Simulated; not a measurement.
# Neighbours in VBrO, shell by shell

VBrO (space group Pmmn, No. 59), with a = 3.402 Å, b = 3.795 Å and c = 8.216 Å. This is the relaxed structure, by PBE with D3(BJ) dispersion.

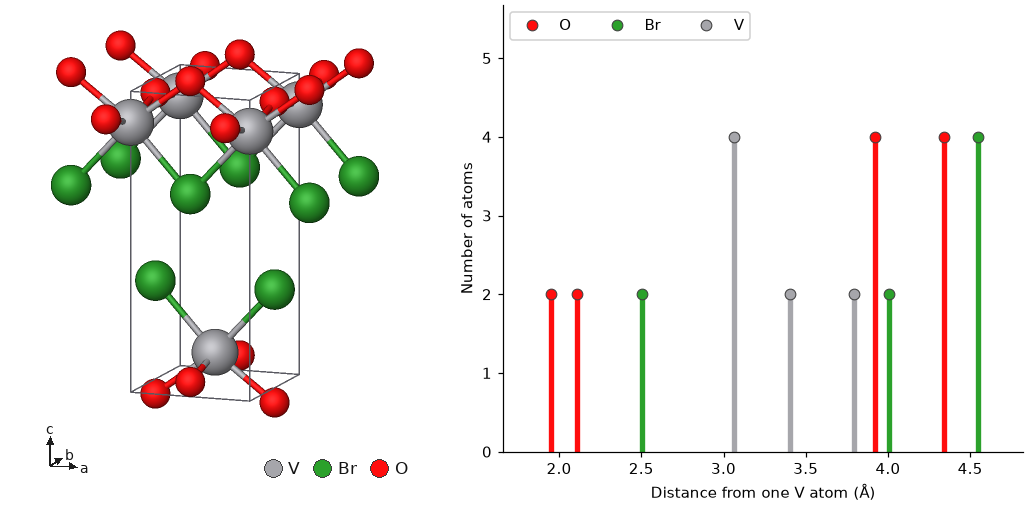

Counting outward from one V, the atoms come in shells: 2 O at 1.95 Å, 2 O at 2.11 Å, 2 Br at 2.50 Å and 4 V at 3.06 Å. These are the distances at which a pair distribution function of the crystal peaks. The nearest other V atoms lie 3.06 Å away, 1.57 times as far as the first shell.

| distance (Å) | element | atoms |
| --- | --- | --- |
| 1.949 | O | 2 |
| 2.111 | O | 2 |
| 2.501 | Br | 2 |
| 3.062 | V | 4 |
| 3.402 | V | 2 |
| 3.795 | V | 2 |
| 3.921 | O | 4 |
| 4.009 | Br | 2 |
| 4.342 | O | 4 |
| 4.545 | Br | 4 |

Cost of the run (cell relaxation, PBE+D3(BJ), spin-polarised, VBrO, 6 atoms, k-mesh 8×6×4, cutoff 420 eV): 40 s of wall time on 4 threads of AMD EPYC 9R45 (Zen 5), shared host.
